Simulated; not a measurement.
# SnO2: symmetry broken, then relaxed and further scans, part 2 of 3

The task, for SnO2: disturb the structure and relax it again.

DFT r2SCAN, scalar-relativistic, plane waves, PAW.

## Step 5: Relaxing from there

File input.yaml:

```yaml
crystal:
  lattice:
    - [3.2879889935, -0.203252662, -0.3176181666]
    - [-1.8200164654, 3.0183550359, 0.2266307573]
    - [-1.1066083132, 0.2728515764, 11.0885872804]
  atoms:
    - { symbol: Sn, position: [0.0120706178, 0.0156556396, 0.4984364272] }
    - { symbol: Sn, position: [0.0014757282, 0.010972543, -0.0015050574] }
    - { symbol: O, position: [0.6657438956, 0.3331725516, 0.4120993947] }
    - { symbol: O, position: [0.6718925977, 0.3327062939, 0.0891535647] }
    - { symbol: O, position: [0.3292866532, 0.6579092958, 0.5915697869] }
    - { symbol: O, position: [0.3195305075, 0.6495836762, 0.9102458838] }
basis:
  ecutwfc: 500
kpoints:
  mp_grid: { grid: [12, 12, 2] }
hamiltonian:
  xc: r2scan
scf:
  occupations: { method: gaussian, width: 0.05 }
output:
  forces: true
  stress: true
  eigenvalues: true
relax:
  adjacent_minimum: "off"
  f_tol: 0.01
  max_steps: 80
  cell: { stress_tol: 0.1 }
```

Started as:

```console
$ dft run input.yaml --threads 2 --pin off --max-ram 5120MiB --backend cpu --events-out ev --progress --plain --runs-dir out
```

Output:

```text
Warning: RAYON_NUM_THREADS=2 ignored (pool sized by the plan → 2); use --threads N
Engine: dft, x86_64-unknown-linux-gnu
Pseudopotentials: kind: paw
Pseudopotential: Sn, paw, valence charge 14, recommended cutoff 500 eV (meta_gga), Sn.paw
Pseudopotential: O, paw, valence charge 6, recommended cutoff 500 eV (meta_gga), O.paw
Functional definition: r2SCAN
  parameter k0 = 0.174
  parameter k1 = 0.065
  parameter a1 = 4.9479
  exchange = r2scan_x(k0 = k0, k1 = k1, a1 = a1)
  correlation = r2scan_c
Crystal: 6 atoms, lattice volume = 104.889 Å³
Basis set: ecut = 500 eV, 2653 PW (Γ), exchange–correlation on 100×108×360 points (64 copies of the dense FFT grid, shifted against one another)
Bands: 32, of which v1, the nominal top of the filled ones, is band 26 counted from 1 (25 counted from 0)
Symmetry: 1 space group operations
Space group: P1 (ITA 1), of the structure as read, at distance tolerance 4.7e-5 Å
k-points: 148 of 288 (time reversal used)
Non-local potential: Sn, projectors of the file, l = 0: 2, l = 1: 2, l = 2: 2, l = 3: 2
Non-local potential: O, projectors of the file, l = 0: 2, l = 1: 2, l = 2: 1
PAW form: soft (Blöchl's): semilocal exchange-correlation on the pseudo side does not see the compensation charge
PAW frozen core: Sn, regenerated for the run's functional (the file was generated under x = pbe(κ = 0.804, μ = 0.2195149727645171), c = pbe(β = 0.06672455060314922))
PAW frozen core: O, regenerated for the run's functional (the file was generated under x = pbe(κ = 0.804, μ = 0.2195149727645171), c = pbe(β = 0.06672455060314922))
PAW one-centre angular grid: Sn, 590 points (default); XC on 249 of its mesh's 2787 points in the sphere
PAW one-centre angular grid: O, 302 points (default); XC on 160 Gauss nodes
Initial density: superposition of atomic densities (neutral atoms: chi_scale 0, normalization atom), corrected by the library's trained network
Initial wavefunctions: pseudopotential atomic-orbital guess
Functional: x = r2scan, c = r2scan; τ floored in thin density (d = 2e-4 eV/Å³)
SCF iter   1: F=—  HF=-14349.399101 eV  |F-HF|=—  |Δ(HF+E_count)|=         —  Δρ=9.53e-3  dr2=8.77e-2  dr2_τ=2.22e-1  ethr=1.77e-3  ⟨swp⟩=6.9  Hψ=22118  notcnv=0
preconditioner: auto → Resta (q_TF=auto, 2.427 Å⁻¹)  ε∞=2.9  [insulator: Δε(μ)=1.650 eV  Ē_g=19.008 eV  σ=0.050 eV  W_gap=1.00  n_scr=28 (ndim 8)  ℏωp=26.1 eV  f_vac=0.275  D(μ)=0.00/eV (n_scr^D=0)  ε∞_Penn≈2.9]
SCF iter   2: F=—  HF=-14349.495371 eV  |F-HF|=—  |Δ(HF+E_count)|=   9.63e-2  Δρ=5.33e-3  dr2=1.70e-2  dr2_τ=1.85e-3  ethr=1.69e-4  ⟨swp⟩=2.2  Hψ=8932  notcnv=0  defer=268
SCF iter   3: F=—  HF=-14349.493925 eV  |F-HF|=—  |Δ(HF+E_count)|=   1.45e-3  Δρ=1.62e-3  dr2=3.02e-3  dr2_τ=3.02e-4  ethr=3.27e-5  ⟨swp⟩=2.5  Hψ=6108  notcnv=0  defer=268
SCF iter   4: F=—  HF=-14349.493603 eV  |F-HF|=—  |Δ(HF+E_count)|=   3.22e-4  Δρ=8.41e-4  dr2=7.59e-4  dr2_τ=9.65e-5  ethr=5.81e-6  ⟨swp⟩=2.0  Hψ=6499  notcnv=0  defer=268
SCF iter   5: F=—  HF=-14349.493500 eV  |F-HF|=—  |Δ(HF+E_count)|=   1.03e-4  Δρ=2.28e-4  dr2=5.46e-5  dr2_τ=4.09e-6  ethr=1.46e-6  ⟨swp⟩=2.0  Hψ=6178  notcnv=0  defer=268
SCF iter   6: F=—  HF=-14349.493528 eV  |F-HF|=—  |Δ(HF+E_count)|=   2.77e-5  Δρ=1.34e-4  dr2=2.40e-5  dr2_τ=1.84e-6  ethr=1.05e-7  ⟨swp⟩=2.0  Hψ=6393  notcnv=0  defer=268
SCF iter   7: F=—  HF=-14349.493527 eV  |F-HF|=—  |Δ(HF+E_count)|=   6.83e-7  Δρ=6.11e-5  dr2=4.12e-6  dr2_τ=4.12e-7  ethr=4.61e-8  ⟨swp⟩=2.0  Hψ=6024  notcnv=0  defer=268
SCF iter   8: F=—  HF=-14349.493527 eV  |F-HF|=—  |Δ(HF+E_count)|=   1.36e-7  Δρ=1.68e-5  dr2=2.80e-7  dr2_τ=2.59e-8  ethr=7.92e-9  ⟨swp⟩=2.0  Hψ=6271  notcnv=0  defer=268
SCF iter   9: F=-14349.493528 eV  HF=-14349.493528 eV  |F-HF|=2.05e-8  |Δ(HF+E_count)|=   4.25e-7  Δρ=8.41e-6  dr2=7.61e-8  dr2_τ=6.77e-9  ethr=1.92e-10  ⟨swp⟩=11.4  Hψ=22412  notcnv=0
SCF 1 converged in 9 iterations: F = -14349.493528 eV  dr2 = 7.61e-8
relax step   1: F+E_penalty+E_count = -14349.49352761 eV  Δ(F+E_penalty+E_count) = +0.000e0 eV  max|allowed force component| = 2.080e0 eV/Å  Δτ_max = 0.0000 Å  P = -7.002 GPa  Ω = 104.889 Å³  (9 SCF iters, dr2 threshold 1.00e-7 eV, accepted)
Crystal: 6 atoms, lattice volume = 99.700 Å³
Basis set: ecut = 500 eV, 2525 PW (Γ), exchange–correlation on 100×108×360 points (64 copies of the dense FFT grid, shifted against one another)
Initial density: handed on by an earlier stage of this run
Initial wavefunctions: those handed on with the density
iter 1 solved again at ethr=1.69e-4 eV; its pass at ethr=3.10e-3 eV (dr2=8.80e-2 eV) is discarded
SCF iter   1: F=—  HF=-14350.793189 eV  |F-HF|=—  |Δ(HF+E_count)|=         —  Δρ=1.33e-2  dr2=8.84e-2  dr2_τ=1.25e0  ethr=1.69e-4  ⟨swp⟩=1.7  Hψ=29951  notcnv=0
preconditioner: auto → Resta (q_TF=auto, 2.448 Å⁻¹)  ε∞=2.9  [insulator: Δε(μ)=2.440 eV  Ē_g=19.593 eV  σ=0.050 eV  W_gap=1.00  n_scr=26 (ndim 8)  ℏωp=26.8 eV  f_vac=0.266  D(μ)=0.00/eV (n_scr^D=0)  ε∞_Penn≈2.9]
SCF iter   2: F=—  HF=-14350.599678 eV  |F-HF|=—  |Δ(HF+E_count)|=   1.94e-1  Δρ=6.60e-3  dr2=2.24e-2  dr2_τ=2.04e-3  ethr=1.69e-4  ⟨swp⟩=3.5  Hψ=10297  notcnv=0  defer=1
SCF iter   3: F=—  HF=-14350.601833 eV  |F-HF|=—  |Δ(HF+E_count)|=   2.15e-3  Δρ=2.49e-3  dr2=4.50e-3  dr2_τ=7.00e-4  ethr=4.30e-5  ⟨swp⟩=2.1  Hψ=7742  notcnv=0  defer=3
SCF iter   4: F=—  HF=-14350.601277 eV  |F-HF|=—  |Δ(HF+E_count)|=   5.56e-4  Δρ=6.40e-4  dr2=3.22e-4  dr2_τ=3.67e-5  ethr=8.64e-6  ⟨swp⟩=2.0  Hψ=7256  notcnv=0  defer=4
SCF iter   5: F=—  HF=-14350.601436 eV  |F-HF|=—  |Δ(HF+E_count)|=   1.59e-4  Δρ=3.27e-4  dr2=8.74e-5  dr2_τ=9.04e-6  ethr=6.19e-7  ⟨swp⟩=2.1  Hψ=6917  notcnv=0  defer=4
SCF iter   6: F=—  HF=-14350.601465 eV  |F-HF|=—  |Δ(HF+E_count)|=   2.85e-5  Δρ=1.97e-4  dr2=3.46e-5  dr2_τ=4.08e-6  ethr=1.68e-7  ⟨swp⟩=2.0  Hψ=6945  notcnv=0  defer=4
SCF iter   7: F=—  HF=-14350.601468 eV  |F-HF|=—  |Δ(HF+E_count)|=   3.17e-6  Δρ=3.38e-5  dr2=1.15e-6  dr2_τ=9.00e-8  ethr=6.65e-8  ⟨swp⟩=2.0  Hψ=6563  notcnv=0  defer=4
SCF iter   8: F=—  HF=-14350.601469 eV  |F-HF|=—  |Δ(HF+E_count)|=   1.20e-6  Δρ=3.09e-5  dr2=1.01e-6  dr2_τ=1.04e-7  ethr=1.15e-9  ⟨swp⟩=8.1  Hψ=22328  notcnv=0
SCF iter   9: F=-14350.601469 eV  HF=-14350.601469 eV  |F-HF|=1.94e-8  |Δ(HF+E_count)|=   3.86e-8  Δρ=6.20e-6  dr2=3.37e-8  dr2_τ=3.05e-9  ethr=1.15e-9  ⟨swp⟩=4.0  Hψ=18328  notcnv=0
SCF 2 converged in 9 iterations: F = -14350.601469 eV  dr2 = 3.37e-8
relax step   2: F+E_penalty+E_count = -14350.60146923 eV  Δ(F+E_penalty+E_count) = -1.108e0 eV  max|allowed force component| = 1.127e0 eV/Å  Δτ_max = 0.1010 Å  P = -4.043 GPa  Ω = 99.700 Å³  energy of the carried Pulay correction = +1.719e-3 eV  (9 SCF iters, dr2 threshold 6.00e-7 eV, accepted)
Crystal: 6 atoms, lattice volume = 95.261 Å³
Basis set: ecut = 500 eV, 2411 PW (Γ), exchange–correlation on 100×108×360 points (64 copies of the dense FFT grid, shifted against one another)
iter 1 solved again at ethr=2.05e-4 eV; its pass at ethr=3.10e-3 eV (dr2=1.07e-1 eV) is discarded
SCF iter   1: F=—  HF=-14351.039743 eV  |F-HF|=—  |Δ(HF+E_count)|=         —  Δρ=1.37e-2  dr2=1.08e-1  dr2_τ=9.26e-1  ethr=2.05e-4  ⟨swp⟩=1.9  Hψ=30745  notcnv=0
preconditioner: auto → Resta (q_TF=auto, 2.466 Å⁻¹)  ε∞=2.9  [insulator: Δε(μ)=3.088 eV  Ē_g=20.165 eV  σ=0.050 eV  W_gap=1.00  n_scr=28 (ndim 8)  ℏωp=27.4 eV  f_vac=0.266  D(μ)=0.00/eV (n_scr^D=0)  ε∞_Penn≈2.9]
SCF iter   2: F=—  HF=-14350.977696 eV  |F-HF|=—  |Δ(HF+E_count)|=   6.20e-2  Δρ=5.95e-3  dr2=2.00e-2  dr2_τ=2.08e-3  ethr=2.05e-4  ⟨swp⟩=3.2  Hψ=9019  notcnv=0
SCF iter   3: F=—  HF=-14350.977611 eV  |F-HF|=—  |Δ(HF+E_count)|=   8.53e-5  Δρ=1.69e-3  dr2=1.74e-3  dr2_τ=2.39e-4  ethr=3.85e-5  ⟨swp⟩=2.6  Hψ=8539  notcnv=0  defer=10
SCF iter   4: F=—  HF=-14350.978019 eV  |F-HF|=—  |Δ(HF+E_count)|=   4.08e-4  Δρ=5.40e-4  dr2=2.27e-4  dr2_τ=3.36e-5  ethr=3.34e-6  ⟨swp⟩=2.3  Hψ=7187  notcnv=0  defer=10
SCF iter   5: F=—  HF=-14350.978042 eV  |F-HF|=—  |Δ(HF+E_count)|=   2.32e-5  Δρ=2.27e-4  dr2=3.92e-5  dr2_τ=4.56e-6  ethr=4.36e-7  ⟨swp⟩=2.0  Hψ=6735  notcnv=0  defer=10
SCF iter   6: F=—  HF=-14350.978060 eV  |F-HF|=—  |Δ(HF+E_count)|=   1.75e-5  Δρ=1.16e-4  dr2=1.13e-5  dr2_τ=1.42e-6  ethr=7.54e-8  ⟨swp⟩=2.0  Hψ=6857  notcnv=0  defer=10
SCF iter   7: F=—  HF=-14350.978061 eV  |F-HF|=—  |Δ(HF+E_count)|=   8.49e-7  Δρ=2.74e-5  dr2=6.44e-7  dr2_τ=6.67e-8  ethr=2.18e-8  ⟨swp⟩=2.0  Hψ=6543  notcnv=0  defer=10
SCF iter   8: F=-14350.978062 eV  HF=-14350.978062 eV  |F-HF|=1.60e-8  |Δ(HF+E_count)|=   9.60e-7  Δρ=1.26e-5  dr2=1.61e-7  dr2_τ=1.58e-8  ethr=1.15e-9  ⟨swp⟩=8.0  Hψ=22267  notcnv=0
SCF 3 converged in 8 iterations: F = -14350.978062 eV  dr2 = 1.61e-7
relax step   3: F+E_penalty+E_count = -14350.97806177 eV  Δ(F+E_penalty+E_count) = -3.766e-1 eV  max|allowed force component| = 5.663e-1 eV/Å  Δτ_max = 0.0773 Å  P = +3.000 GPa  Ω = 95.261 Å³  energy of the carried Pulay correction = +3.261e-3 eV  (8 SCF iters, dr2 threshold 6.00e-7 eV, accepted)
[... from here on, the SCF cycles and remarks between the steps are left out ...]
relax step   4: F+E_penalty+E_count = -14351.03886910 eV  Δ(F+E_penalty+E_count) = -6.081e-2 eV  max|allowed force component| = 1.223e-1 eV/Å  Δτ_max = 0.0976 Å  P = -0.986 GPa  Ω = 95.680 Å³  energy of the carried Pulay correction = +3.113e-3 eV  (8 SCF iters, dr2 threshold 6.00e-7 eV, accepted)
relax step   5: F+E_penalty+E_count = -14351.05908628 eV  Δ(F+E_penalty+E_count) = -2.022e-2 eV  max|allowed force component| = 5.529e-2 eV/Å  Δτ_max = 0.0825 Å  P = -0.474 GPa  Ω = 92.446 Å³  energy of the carried Pulay correction = +4.275e-3 eV  (7 SCF iters, dr2 threshold 6.00e-7 eV, accepted)
relax step   6: F+E_penalty+E_count = -14351.08131242 eV  Δ(F+E_penalty+E_count) = -2.223e-2 eV  max|allowed force component| = 1.101e-1 eV/Å  Δτ_max = 0.0841 Å  P = +0.339 GPa  Ω = 88.164 Å³  energy of the carried Pulay correction = +5.874e-3 eV  (8 SCF iters, dr2 threshold 6.00e-7 eV, accepted)
relax step   7: F+E_penalty+E_count = -14351.09744535 eV  Δ(F+E_penalty+E_count) = -1.613e-2 eV  max|allowed force component| = 7.810e-2 eV/Å  Δτ_max = 0.0785 Å  P = +0.280 GPa  Ω = 85.045 Å³  energy of the carried Pulay correction = +7.084e-3 eV  (7 SCF iters, dr2 threshold 6.00e-7 eV, accepted)
relax step   8: F+E_penalty+E_count = -14351.11369977 eV  Δ(F+E_penalty+E_count) = -1.625e-2 eV  max|allowed force component| = 5.704e-2 eV/Å  Δτ_max = 0.1244 Å  P = +0.262 GPa  Ω = 81.238 Å³  energy of the carried Pulay correction = +8.617e-3 eV  (8 SCF iters, dr2 threshold 6.00e-7 eV, accepted)
relax step   9: F+E_penalty+E_count = -14351.12935431 eV  Δ(F+E_penalty+E_count) = -1.565e-2 eV  max|allowed force component| = 9.075e-3 eV/Å  Δτ_max = 0.0760 Å  P = +0.038 GPa  Ω = 80.570 Å³  energy of the carried Pulay correction = +8.892e-3 eV  (7 SCF iters, dr2 threshold 6.00e-7 eV, accepted)
relax step  10: F+E_penalty+E_count = -14351.12250339 eV  Δ(F+E_penalty+E_count) = +6.851e-3 eV  max|allowed force component| = 5.580e-2 eV/Å  Δτ_max = 0.0623 Å  P = +0.492 GPa  Ω = 78.840 Å³  energy of the carried Pulay correction = +9.615e-3 eV  (8 SCF iters, dr2 threshold 9.61e-8 eV, rejected (line search))
relax step  11: F+E_penalty+E_count = -14351.13033423 eV  Δ(F+E_penalty+E_count) = -9.799e-4 eV  max|allowed force component| = 1.641e-3 eV/Å  Δτ_max = 0.0163 Å  P = -0.003 GPa  Ω = 80.473 Å³  energy of the carried Pulay correction = +8.932e-3 eV  (11 SCF iters, accepted)
Basis set: ecut = 500 eV, 2023 PW (Γ), exchange–correlation on 96×96×288 points (64 copies of the dense FFT grid, shifted against one another)
Initial wavefunctions: pseudopotential atomic-orbital guess (no wavefunctions were taken with the density)
iter 1 solved again at ethr=1.18e-7 eV; its pass at ethr=3.10e-3 eV (dr2=6.15e-5 eV) is discarded
SCF iter   1: F=—  HF=-14351.121800 eV  |F-HF|=—  |Δ(HF+E_count)|=         —  Δρ=7.16e-4  dr2=3.55e-5  dr2_τ=2.38e-4  ethr=1.18e-7  ⟨swp⟩=3.1  Hψ=34885  notcnv=0
preconditioner: auto → Resta (q_TF=auto, 2.537 Å⁻¹)  ε∞=3.2  [insulator: Δε(μ)=2.600 eV  Ē_g=20.110 eV  σ=0.050 eV  W_gap=1.00  n_scr=24 (ndim 8)  ℏωp=29.8 eV  f_vac=0.116  D(μ)=0.00/eV (n_scr^D=0)  ε∞_Penn≈3.2]
SCF iter   2: F=—  HF=-14351.121908 eV  |F-HF|=—  |Δ(HF+E_count)|=   1.08e-4  Δρ=3.68e-4  dr2=9.61e-6  dr2_τ=1.67e-5  ethr=6.82e-8  ⟨swp⟩=2.0  Hψ=7390  notcnv=0
SCF iter   3: F=—  HF=-14351.121942 eV  |F-HF|=—  |Δ(HF+E_count)|=   3.34e-5  Δρ=3.95e-5  dr2=7.19e-7  dr2_τ=1.83e-7  ethr=1.85e-8  ⟨swp⟩=2.0  Hψ=7104  notcnv=0
SCF iter   4: F=—  HF=-14351.121941 eV  |F-HF|=—  |Δ(HF+E_count)|=   5.92e-7  Δρ=6.97e-6  dr2=1.03e-8  dr2_τ=4.71e-9  ethr=1.38e-9  ⟨swp⟩=2.0  Hψ=6618  notcnv=0
SCF iter   5: F=—  HF=-14351.121941 eV  |F-HF|=—  |Δ(HF+E_count)|=   2.02e-8  Δρ=1.16e-6  dr2=4.44e-10  dr2_τ=1.02e-10  ethr=1.99e-11  ⟨swp⟩=2.2  Hψ=8755  notcnv=0
SCF iter   6: F=-14351.121941 eV  HF=-14351.121941 eV  |F-HF|=0.00e0  |Δ(HF+E_count)|=  3.13e-10  Δρ=1.87e-7  dr2=3.04e-11  dr2_τ=2.59e-12  ethr=1.00e-12  ⟨swp⟩=5.6  Hψ=18560  notcnv=0
SCF 12 converged in 6 iterations: F = -14351.121941 eV  dr2 = 3.04e-11
relax step  12: F+E_penalty+E_count = -14351.12194128 eV  Δ(F+E_penalty+E_count) = +8.393e-3 eV  max|allowed force component| = 1.720e-3 eV/Å  Δτ_max = 0.0000 Å  P = +0.013 GPa  Ω = 80.473 Å³  stress off target by 5.37e-2 GPa  SCF on the basis re-selected at this cell (its energy is not comparable with the rows above)  (6 SCF iters)
basis re-selected at this cell: Δ(F+E_penalty+E_count) = +8.393e-3 eV, ΔP = +0.017 GPa vs the last step (what re-selecting the basis moved, of the pressure what is left beyond the Pulay correction that the steps carried, after the strain that the cell walked since its last selection, with what the two solves' SCF thresholds leave and, on support functions, any second-order correction that the steps lacked; it is no measure of the basis error at this ecutwfc). The dense FFT grid was sized anew with the basis: this SCF ran on 24×24×72 points, the steps before it on 25×27×90, so part of this shift can come from that change (see relax.cell in the input reference). This SCF's stress stands 5.37e-2 GPa from its target on what of the cell is left free (relax.cell.stress_tol is 1.00e-1 GPa) and its largest allowed force component is 1.72e-3 eV/Å (relax.f_tol is 1.00e-2 eV/Å): within both
SCF converged after 6 iterations
Free energy (F): -14351.121941 eV
Harris-Foulkes:  -14351.121941 eV  (|F-HF|=0.00e0)
Internal energy: -14351.121941 eV  (E = F + TS)
E sigma→0 (E₀):  -14351.121941 eV
Fermi energy:    8.098256 eV
--- Per-component energies (eV) ---
  E_band       = -251.373895
  E_kinetic    = 1083.278277
  E_local      = -3635.109617  (includes V_loc(G=0)·N_el)
  E_nonlocal   = 130.338888
  E_hartree    = 1833.212061
  E_xc         = -1036.460269
  E_vxc        = -624.104367  (∫ρ·V_xc dr)
  E_paw        = -8982.508621  (= ΣΔE_a)
  E_vpaw       = -912.107418  (= ΣTr[D̂ρ^β])
  E_aug_tail   = 0.004037  (compensation charges beyond the density's cutoff)
  E_vtau       = 39.901944  (kinetic-family band-sum trace: ∫τ·v_τ [+ j·A + Jᵃ·Aᵃ] dr)
  E_ewald      = -3745.219573
  E_core_change = 1.342876  (= ΣΔE_core)
  E_smearing   = -0.000000  (= −TS)
  E_closure    = 0.000000  (closes the sum)
  Σ components = -14351.121941   (vs F -14351.121941, Δ=0.00e0)
--- Forces (eV/Å), atoms counted from 1 ---
  atom   1  Sn     0.00018084    -0.00009293     0.00068306
  atom   2  Sn    -0.00016370     0.00008414    -0.00058567
  atom   3  O     -0.00030374     0.00164296    -0.00064335
  atom   4  O      0.00010789    -0.00159242     0.00090130
  atom   5  O      0.00059085    -0.00171976     0.00133459
  atom   6  O     -0.00041226     0.00167782    -0.00169034
  max |Σ_I F_I| component: 4.11e-7 eV/Å
--- Stress (GPa, compression-positive) ---
        0.018344       0.013382      -0.013279
        0.013383       0.017271       0.042629
       -0.013278       0.042633       0.003735
  P = ⅓ Tr σ = 0.0131 GPa (0.131 kbar)
--- Band table (eV; the first three rows and the last of 148) ---
  k-point 0: bands = ["-13.9680", "-13.8736", "-13.6037", "-13.6033", "-13.5058", "-13.5055", "-13.3748", "-13.3747", "-13.2753", "-13.2753", "-12.2199", "-12.0406", "-10.6433", "-10.4064", "2.8619", "3.4791", "5.2603", "5.3190", "5.3226", "5.4442", "5.4459", "5.7996", "5.8021", "5.9231", "5.9248", "6.7212", "9.3985", "10.9258", "13.2661", "13.4595", "19.0762", "19.0840"]
  k-point 1: bands = ["-13.9677", "-13.8738", "-13.6037", "-13.6033", "-13.5058", "-13.5055", "-13.3748", "-13.3747", "-13.2753", "-13.2753", "-12.1833", "-12.0875", "-10.5687", "-10.4711", "3.0583", "3.1762", "5.3338", "5.3359", "5.4226", "5.4235", "5.8229", "5.8234", "5.9084", "5.9096", "5.9110", "6.0169", "10.1435", "10.2654", "13.3429", "13.4717", "19.1247", "19.1269"]
  k-point 2: bands = ["-13.9284", "-13.8336", "-13.6847", "-13.5873", "-13.5870", "-13.4893", "-13.3940", "-13.3755", "-13.2946", "-13.2761", "-12.1831", "-12.0071", "-10.4974", "-10.2709", "2.8013", "3.2254", "4.8237", "5.1118", "5.1265", "5.2408", "5.2452", "5.7469", "5.8990", "6.0086", "6.0318", "6.7602", "9.8694", "11.1616", "13.5068", "13.7466", "18.4895", "18.6826"]
  k-point 147: bands = ["-14.6485", "-14.5537", "-13.5411", "-13.4910", "-13.4418", "-13.3917", "-13.3403", "-13.2442", "-13.2381", "-13.1455", "-11.2074", "-11.1150", "-9.0675", "-8.9651", "0.3244", "0.4021", "2.3115", "2.3688", "3.5304", "3.6128", "5.2540", "5.4439", "6.2288", "6.3232", "6.4147", "6.6046", "13.0252", "13.0674", "14.9532", "15.1687", "18.1751", "18.1970"]
--- Relaxed structure (11 steps of the walk, 10 accepted, 1 SCFs on fresh bases) ---
  F+E_penalty+E_count = -14351.12194128 eV   max|allowed force component| = 1.720e-3 eV/Å   (the final SCF, on the basis selected at the relaxed cell)
  cell:  # Å, volume = 80.4732 Å³
    - [3.1610419820413505, 0.013788205915366399, -0.4924174318575446]
    - [-1.5517810933344087, 2.750307195434812, 0.5096725971404862]
    - [-1.7396332932567433, 0.9205501597908763, 9.594814788808373]
  atoms:
    - { symbol: Sn, position: [-0.00018285404451240383, 0.000126588349617901, 0.49986594225815684] }
    - { symbol: Sn, position: [0.00018224614657177718, -0.00012497219418654217, 0.0001311078298158234] }
    - { symbol: O, position: [0.5938939935881354, 0.40418448186565464, 0.3916548174995193] }
    - { symbol: O, position: [0.7395686048330361, 0.26226552080973, 0.10856329701102899] }
    - { symbol: O, position: [0.4057461628081931, 0.596062124487857, 0.608086168679153] }
    - { symbol: O, position: [0.2607918466685764, 0.737486256781327, 0.891698666622326] }
```

It took 9.1 min on 2 threads of Intel Xeon Platinum 8375C at 2.90GHz (Ice Lake), shared host; peak memory 0.95 GiB.

The steps of the relaxation:

```csv
step,E - E(step 1) (eV/cell),largest force component (eV/Å),pressure (GPa),volume (Å³)
1,0.0000,2.0798,-7.00,104.89
2,-1.1079,1.1271,-4.04,99.70
3,-1.4845,0.5663,3.00,95.26
4,-1.5453,0.1223,-0.99,95.68
5,-1.5656,0.0553,-0.47,92.45
6,-1.5878,0.1101,0.34,88.16
7,-1.6039,0.0781,0.28,85.05
8,-1.6202,0.0570,0.26,81.24
9,-1.6358,0.0091,0.04,80.57
10,-1.6290,0.0558,0.49,78.84
11,-1.6368,0.0016,0.00,80.47
12,-1.6284,0.0017,0.01,80.47
```

Step 1 is the start. Step 12 repeats the geometry before it on a plane-wave basis chosen anew for that cell, so its energy need not be comparable with the rows above. Step 10 was tried and not accepted.

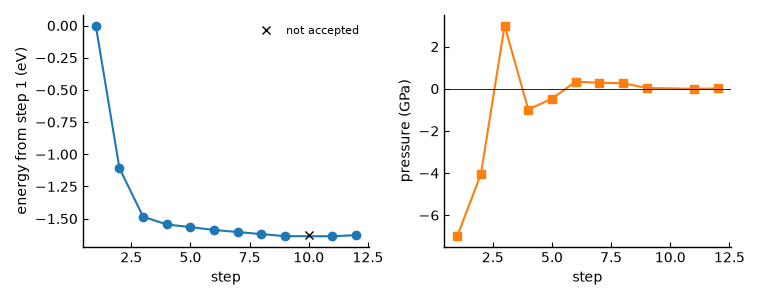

Energy and pressure along the relaxation.

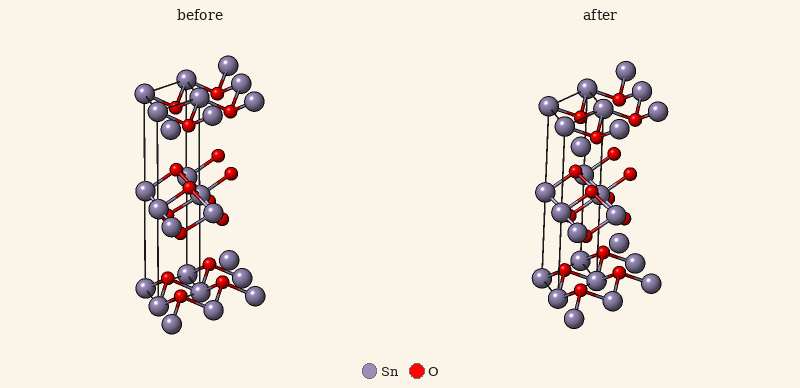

The structure before (left) and after (right) the relaxation, drawn at the same scale.

|  | before | after | change |
| --- | --- | --- | --- |
| a (Å) | 3.310 | 3.199 | -3.3 % |
| b (Å) | 3.532 | 3.199 | -9.4 % |
| c (Å) | 11.147 | 9.795 | -12.1 % |
| α (°) | 82.19 | 71.15 | -13.4 % |
| β (°) | 101.28 | 109.02 | +7.6 % |
| γ (°) | 124.79 | 120.01 | -3.8 % |
| volume (Å³/atom) | 17.48 | 13.41 | -23.3 % |
| shortest distance (Å) | 1.948 | 2.092 | +7.4 % |
| space group (0.01 Å) | P1 | C2/m | changed |

(Part 2 of 3 ends here.)
